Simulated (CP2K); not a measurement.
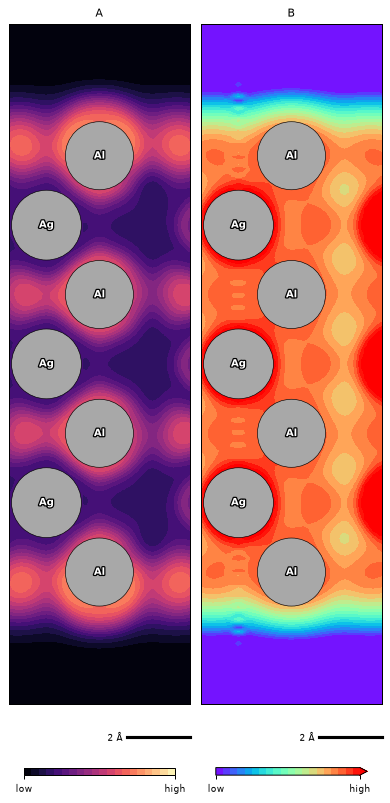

Al₄Ag₃ (slab): 2 fields on the (110) plane of the calculation cell, a cut from vacuum to vacuum, with unlabelled colour scales. Grey discs cover the atomic cores.

Not relaxed (largest force 0.5 eV/Å).

Method: Kohn-Sham DFT of a periodic cell, PBE, GTH-PBE with UZH-TZVP basis in CP2K 2026.2.

Which field does each panel show? The fields are: electron localisation function and valence pseudo-density.

Answer. Panel A: electron localisation function. Panel B: valence pseudo-density. From the grid: Al–Ag (2.78 Å): ρ is about 0.24 e/Å³ halfway; the ELF is about 0.35 at the midpoint (no shared electron pair shows on this line).

Cost: the CP2K run behind this took 2.1 min of wall time on 2 MPI ranks of Arm Neoverse V1. Command: `OMP_NUM_THREADS=1 mpirun -n 2 cp2k.psmp -i al4ag3_workfunction.inp -o al4ag3_workfunction.out`. The host was shared with other jobs.
